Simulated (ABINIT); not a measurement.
## EuF2: phonon calculation (part 1 of 3)

EuF2 (3 atoms in the cell), computed with Kohn-Sham DFT of a periodic cell, PBE, JTH PAW PBE v2.0, spin-polarised (ABINIT 10.8.3).

The structure derives from an entry of the Crystallography Open Database.

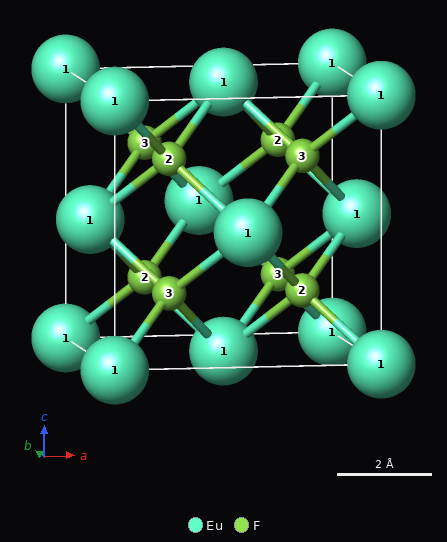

*The structure as given in the input (ball-and-stick view of the cell 4 times as large as that of the calculation, set on its symmetry axes, seen slightly off an axis; atoms are numbered from 1 in the order of the input).*

Near neighbours in the crystal (not all of them lie inside the picture): Eu has 8 F at 2.51 Å; F has 4 Eu at 2.51 Å.

## Input
```
# Datasets
ndtset 2

# Pseudopotentials
pp_dirpath "./"
pseudos "Eu.GGA_PBE-JTH.xml, F.GGA_PBE-JTH.xml"

# Structure
acell 3*1.0 Angstrom
rprim
     0.0000000000     2.8980000000     2.8980000000
     2.8980000000     0.0000000000     2.8980000000
     2.8980000000     2.8980000000     0.0000000000
ntypat 2
znucl 63 9
natom 3
typat 1 2 2
xred
            0.0            0.0            0.0
            3/4            3/4            3/4
            1/4            1/4            1/4

# Plane-wave basis
ecut 19.0
pawecutdg 38.0

# k points
ngkpt 4 4 4
nshiftk 4
shiftk
     0.5000000000     0.5000000000     0.5000000000
     0.5000000000     0.0000000000     0.0000000000
     0.0000000000     0.5000000000     0.0000000000
     0.0000000000     0.0000000000     0.5000000000

# Exchange and correlation
ixc 11

# Bands and occupations
nband 29
occopt 3
tsmear 0.00183747

# Spin
nsppol 2
spinat
     0.0000000000     0.0000000000     7.0000000000
     0.0000000000     0.0000000000     0.0000000000
     0.0000000000     0.0000000000     0.0000000000

# SCF cycle
nstep 80

# Output
prteig 0
prtebands 0
prtwf 0
prtden 0
prtpot 0

# Dataset 1: ground state
kptopt1 1
tolvrs1 1.0e-11
prtwf1 1
tolwfr1 1.0e-14
nbdbuf1 4
nline1 6

# Dataset 2: response at q = 0 to atomic displacements
rfphon2 1
rfatpol2 1 3
rfdir2 1 1 1
getwfk2 1
kptopt2 2
nqpt2 1
qpt2 0.0 0.0 0.0
tolvrs2 1.0e-8
```

## File mrgddb.in
```
merged_DDB
EuF2
2
runo_DS1_DDB
runo_DS2_DDB
```

## File anaddb.abi
```
ddb_filepath "merged_DDB"
output_file "anaddb.abo"
outdata_prefix "ana"
asr 1
chneut 0
dipdip 0
dieflag 0
enunit 0
eivec 1
nph1l 1
qph1l 0.0 0.0 0.0 1.0
```

Launched with:
```bash
abinit run.abi > log 2>&1
mrgddb < mrgddb.in > mrgddb.log 2>&1
anaddb anaddb.abi > anaddb.log 2>&1
```

## The program's output
```
.Version 10.8.3 of ABINIT
 DATASET    1 : space group Fm -3 m (#225); Bravais cF (face-center cubic)
================================================================================
 Values of the parameters that define the memory need for DATASET  1.
     intxc =       0    ionmov =       0      iscf =      17    lmnmax =      32
     lnmax =       8     mgfft =      32  mpssoang =       4    mqgrid =    3001
     natom =       3  nloc_mem =       2    nspden =       2   nspinor =       1
    nsppol =       2      nsym =      48    n1xccc =       1    ntypat =       2
    occopt =       3   xclevel =       2
       mpw =        1315          nfft =       32768          nkpt =          10
 PAW method is used; the additional fine FFT grid is defined by:
   mgfftf=        45    nfftf =     91125
================================================================================
================================================================================

 DATASET    2 : space group Fm -3 m (#225); Bravais cF (face-center cubic)
================================================================================
 Values of the parameters that define the memory need for DATASET  2 (RF).
     intxc =       0      iscf =       7    lmnmax =      32     lnmax =       8
     mgfft =      32  mpssoang =       4    mqgrid =    3001     natom =       3
  nloc_mem =       2    nspden =       2   nspinor =       1    nsppol =       2
      nsym =      48    n1xccc =       1    ntypat =       2    occopt =       3
   xclevel =       2
      nfft =       32768          nkpt =         128
================================================================================
================================================================================

--------------------------------------------------------------------------------
------------- Echo of variables that govern the present computation ------------
--------------------------------------------------------------------------------
 -outvars: echo values of preprocessed input variables --------
            acell      1.8897261259E+00  1.8897261259E+00  1.8897261259E+00 Bohr
              amu      1.51965000E+02  1.89984032E+01
             ecut      1.90000000E+01 Hartree
           getwfk1          0
           getwfk2          1
             iscf1         17
             iscf2          7
              ixc          11
           jdtset        1    2
                       outvar_i_n : Printing only first  50 k-points.
           kptopt1          1
           kptopt2          2
         kptrlatt        4   -4    4     -4    4    4     -4   -4    4
          kptrlen      4.38114105E+01
            natom           3
            nband1         29
            nband2         29
           nbdbuf1          4
           nbdbuf2          2
           ndtset           2
            ngfft          32      32      32
          ngfftdg          45      45      45
             nkpt1         10
             nkpt2        128
            nline1          6
            nline2          4
             nqpt1          0
             nqpt2          1
           nspden           2
           nsppol           2
            nstep          80
             nsym          48
           ntypat           2
                       prtocc : prtvol=0, do not print more k-points.
                       1.000000  1.000000  1.000000  1.000000  1.000000  1.000000
                       1.000000  1.000000  1.000000  1.000000  1.000000  1.000000
                       1.000000  1.000000  1.000000  1.000000  0.000000  0.000000
                       0.000000  0.000000  0.000000  0.000000  0.000000  0.000000
                       0.000000  0.000000  0.000000  0.000000  0.000000
                       1.000000  1.000000  1.000000  1.000000  1.000000  1.000000
                       1.000000  1.000000  1.000000  1.000000  1.000000  1.000000
                       1.000000  1.000000  1.000000  1.000000  0.000000  0.000000
                       0.000000  0.000000  0.000000  0.000000  0.000000  0.000000
                       0.000000  0.000000  0.000000  0.000000  0.000000
                       1.000000  1.000000  1.000000  1.000000  1.000000  1.000000
                       1.000000  1.000000  1.000000  1.000000  1.000000  1.000000
                       1.000000  1.000000  1.000000  1.000000  0.000000  0.000000
                       0.000000  0.000000  0.000000  0.000000  0.000000  0.000000
                       0.000000  0.000000  0.000000  0.000000  0.000000
                       1.000000  1.000000  1.000000  1.000000  1.000000  1.000000
                       1.000000  1.000000  1.000000  1.000000  1.000000  1.000000
                       1.000000  1.000000  1.000000  1.000000  0.000000  0.000000
                       0.000000  0.000000  0.000000  0.000000  0.000000  0.000000
                       0.000000  0.000000  0.000000  0.000000  0.000000
                       1.000000  1.000000  1.000000  1.000000  1.000000  1.000000
                       1.000000  1.000000  1.000000  1.000000  1.000000  1.000000
                       1.000000  1.000000  1.000000  1.000000  0.000000  0.000000
                       0.000000  0.000000  0.000000  0.000000  0.000000  0.000000
                       0.000000  0.000000  0.000000  0.000000  0.000000
                       1.000000  1.000000  1.000000  1.000000  1.000000  1.000000
                       1.000000  1.000000  1.000000  1.000000  1.000000  1.000000
                       1.000000  1.000000  1.000000  1.000000  0.000000  0.000000
                       0.000000  0.000000  0.000000  0.000000  0.000000  0.000000
                       0.000000  0.000000  0.000000  0.000000  0.000000
                       1.000000  1.000000  1.000000  1.000000  1.000000  1.000000
                       1.000000  1.000000  1.000000  1.000000  1.000000  1.000000
                       1.000000  1.000000  1.000000  1.000000  0.000000  0.000000
                       0.000000  0.000000  0.000000  0.000000  0.000000  0.000000
                       0.000000  0.000000  0.000000  0.000000  0.000000
                       1.000000  1.000000  1.000000  1.000000  1.000000  1.000000
                       1.000000  1.000000  1.000000  1.000000  1.000000  1.000000
                       1.000000  1.000000  1.000000  1.000000  0.000000  0.000000
                       0.000000  0.000000  0.000000  0.000000  0.000000  0.000000
                       0.000000  0.000000  0.000000  0.000000  0.000000
                       1.000000  1.000000  1.000000  1.000000  1.000000  1.000000
                       1.000000  1.000000  1.000000  1.000000  1.000000  1.000000
                       1.000000  1.000000  1.000000  1.000000  0.000000  0.000000
                       0.000000  0.000000  0.000000  0.000000  0.000000  0.000000
                       0.000000  0.000000  0.000000  0.000000  0.000000
                       1.000000  1.000000  1.000000  1.000000  1.000000  1.000000
                       1.000000  1.000000  1.000000  1.000000  1.000000  1.000000
                       1.000000  1.000000  1.000000  1.000000  0.000000  0.000000
                       0.000000  0.000000  0.000000  0.000000  0.000000  0.000000
                       0.000000  0.000000  0.000000  0.000000  0.000000
                       1.000000  1.000000  1.000000  1.000000  1.000000  1.000000
                       1.000000  1.000000  1.000000  1.000000  1.000000  1.000000
                       1.000000  1.000000  1.000000  1.000000  0.000000  0.000000
                       0.000000  0.000000  0.000000  0.000000  0.000000  0.000000
                       0.000000  0.000000  0.000000  0.000000  0.000000
                       1.000000  1.000000  1.000000  1.000000  1.000000  1.000000
                       1.000000  1.000000  1.000000  1.000000  1.000000  1.000000
                       1.000000  1.000000  1.000000  1.000000  0.000000  0.000000
                       0.000000  0.000000  0.000000  0.000000  0.000000  0.000000
                       0.000000  0.000000  0.000000  0.000000  0.000000
                       1.000000  1.000000  1.000000  1.000000  1.000000  1.000000
                       1.000000  1.000000  1.000000  1.000000  1.000000  1.000000
                       1.000000  1.000000  1.000000  1.000000  0.000000  0.000000
                       0.000000  0.000000  0.000000  0.000000  0.000000  0.000000
                       0.000000  0.000000  0.000000  0.000000  0.000000
                       1.000000  1.000000  1.000000  1.000000  1.000000  1.000000
                       1.000000  1.000000  1.000000  1.000000  1.000000  1.000000
                       1.000000  1.000000  1.000000  1.000000  0.000000  0.000000
                       0.000000  0.000000  0.000000  0.000000  0.000000  0.000000
                       0.000000  0.000000  0.000000  0.000000  0.000000
                       1.000000  1.000000  1.000000  1.000000  1.000000  1.000000
                       1.000000  1.000000  1.000000  1.000000  1.000000  1.000000
                       1.000000  1.000000  1.000000  1.000000  0.000000  0.000000
                       0.000000  0.000000  0.000000  0.000000  0.000000  0.000000
                       0.000000  0.000000  0.000000  0.000000  0.000000
                       1.000000  1.000000  1.000000  1.000000  1.000000  1.000000
                       1.000000  1.000000  1.000000  1.000000  1.000000  1.000000
                       1.000000  1.000000  1.000000  1.000000  0.000000  0.000000
                       0.000000  0.000000  0.000000  0.000000  0.000000  0.000000
                       0.000000  0.000000  0.000000  0.000000  0.000000
                       1.000000  1.000000  1.000000  1.000000  1.000000  1.000000
                       1.000000  1.000000  1.000000  1.000000  1.000000  1.000000
                       1.000000  1.000000  1.000000  1.000000  0.000000  0.000000
                       0.000000  0.000000  0.000000  0.000000  0.000000  0.000000
                       0.000000  0.000000  0.000000  0.000000  0.000000
                       1.000000  1.000000  1.000000  1.000000  1.000000  1.000000
                       1.000000  1.000000  1.000000  1.000000  1.000000  1.000000
                       1.000000  1.000000  1.000000  1.000000  0.000000  0.000000
                       0.000000  0.000000  0.000000  0.000000  0.000000  0.000000
                       0.000000  0.000000  0.000000  0.000000  0.000000
                       1.000000  1.000000  1.000000  1.000000  1.000000  1.000000
                       1.000000  1.000000  1.000000  1.000000  1.000000  1.000000
                       1.000000  1.000000  1.000000  1.000000  0.000000  0.000000
                       0.000000  0.000000  0.000000  0.000000  0.000000  0.000000
                       0.000000  0.000000  0.000000  0.000000  0.000000
                       1.000000  1.000000  1.000000  1.000000  1.000000  1.000000
                       1.000000  1.000000  1.000000  1.000000  1.000000  1.000000
                       1.000000  1.000000  1.000000  1.000000  0.000000  0.000000
                       0.000000  0.000000  0.000000  0.000000  0.000000  0.000000
                       0.000000  0.000000  0.000000  0.000000  0.000000
                       1.000000  1.000000  1.000000  1.000000  1.000000  1.000000
                       1.000000  1.000000  1.000000  1.000000  1.000000  1.000000
                       1.000000  1.000000  1.000000  1.000000  0.000000  0.000000
                       0.000000  0.000000  0.000000  0.000000  0.000000  0.000000
                       0.000000  0.000000  0.000000  0.000000  0.000000
                       1.000000  1.000000  1.000000  1.000000  1.000000  1.000000
                       1.000000  1.000000  1.000000  1.000000  1.000000  1.000000
                       1.000000  1.000000  1.000000  1.000000  0.000000  0.000000
                       0.000000  0.000000  0.000000  0.000000  0.000000  0.000000
                       0.000000  0.000000  0.000000  0.000000  0.000000
                       1.000000  1.000000  1.000000  1.000000  1.000000  1.000000
                       1.000000  1.000000  1.000000  1.000000  1.000000  1.000000
                       1.000000  1.000000  1.000000  1.000000  0.000000  0.000000
                       0.000000  0.000000  0.000000  0.000000  0.000000  0.000000
                       0.000000  0.000000  0.000000  0.000000  0.000000
                       1.000000  1.000000  1.000000  1.000000  1.000000  1.000000
                       1.000000  1.000000  1.000000  1.000000  1.000000  1.000000
                       1.000000  1.000000  1.000000  1.000000  0.000000  0.000000
                       0.000000  0.000000  0.000000  0.000000  0.000000  0.000000
                       0.000000  0.000000  0.000000  0.000000  0.000000
                       1.000000  1.000000  1.000000  1.000000  1.000000  1.000000
                       1.000000  1.000000  1.000000  1.000000  1.000000  1.000000
                       1.000000  1.000000  1.000000  1.000000  0.000000  0.000000
                       0.000000  0.000000  0.000000  0.000000  0.000000  0.000000
                       0.000000  0.000000  0.000000  0.000000  0.000000
                       1.000000  1.000000  1.000000  1.000000  1.000000  1.000000
                       1.000000  1.000000  1.000000  1.000000  1.000000  1.000000
                       1.000000  1.000000  1.000000  1.000000  0.000000  0.000000
                       0.000000  0.000000  0.000000  0.000000  0.000000  0.000000
                       0.000000  0.000000  0.000000  0.000000  0.000000
                       1.000000  1.000000  1.000000  1.000000  1.000000  1.000000
                       1.000000  1.000000  1.000000  1.000000  1.000000  1.000000
                       1.000000  1.000000  1.000000  1.000000  0.000000  0.000000
                       0.000000  0.000000  0.000000  0.000000  0.000000  0.000000
                       0.000000  0.000000  0.000000  0.000000  0.000000
                       1.000000  1.000000  1.000000  1.000000  1.000000  1.000000
                       1.000000  1.000000  1.000000  1.000000  1.000000  1.000000
                       1.000000  1.000000  1.000000  1.000000  0.000000  0.000000
                       0.000000  0.000000  0.000000  0.000000  0.000000  0.000000
                       0.000000  0.000000  0.000000  0.000000  0.000000
                       1.000000  1.000000  1.000000  1.000000  1.000000  1.000000
                       1.000000  1.000000  1.000000  1.000000  1.000000  1.000000
                       1.000000  1.000000  1.000000  1.000000  0.000000  0.000000
                       0.000000  0.000000  0.000000  0.000000  0.000000  0.000000
                       0.000000  0.000000  0.000000  0.000000  0.000000
                       1.000000  1.000000  1.000000  1.000000  1.000000  1.000000
                       1.000000  1.000000  1.000000  1.000000  1.000000  1.000000
                       1.000000  1.000000  1.000000  1.000000  0.000000  0.000000
                       0.000000  0.000000  0.000000  0.000000  0.000000  0.000000
                       0.000000  0.000000  0.000000  0.000000  0.000000
                       1.000000  1.000000  1.000000  1.000000  1.000000  1.000000
                       1.000000  1.000000  1.000000  1.000000  1.000000  1.000000
                       1.000000  1.000000  1.000000  1.000000  0.000000  0.000000
                       0.000000  0.000000  0.000000  0.000000  0.000000  0.000000
                       0.000000  0.000000  0.000000  0.000000  0.000000
                       1.000000  1.000000  1.000000  1.000000  1.000000  1.000000
                       1.000000  1.000000  1.000000  1.000000  1.000000  1.000000
                       1.000000  1.000000  1.000000  1.000000  0.000000  0.000000
                       0.000000  0.000000  0.000000  0.000000  0.000000  0.000000
                       0.000000  0.000000  0.000000  0.000000  0.000000
                       1.000000  1.000000  1.000000  1.000000  1.000000  1.000000
                       1.000000  1.000000  1.000000  1.000000  1.000000  1.000000
                       1.000000  1.000000  1.000000  1.000000  0.000000  0.000000
                       0.000000  0.000000  0.000000  0.000000  0.000000  0.000000
                       0.000000  0.000000  0.000000  0.000000  0.000000
                       1.000000  1.000000  1.000000  1.000000  1.000000  1.000000
                       1.000000  1.000000  1.000000  1.000000  1.000000  1.000000
                       1.000000  1.000000  1.000000  1.000000  0.000000  0.000000
                       0.000000  0.000000  0.000000  0.000000  0.000000  0.000000
                       0.000000  0.000000  0.000000  0.000000  0.000000
                       1.000000  1.000000  1.000000  1.000000  1.000000  1.000000
```

Run time: the PBE phonon run behind this took 16 min of wall time on one thread of Arm Neoverse V1. The host was shared with other jobs, which can slow a run.
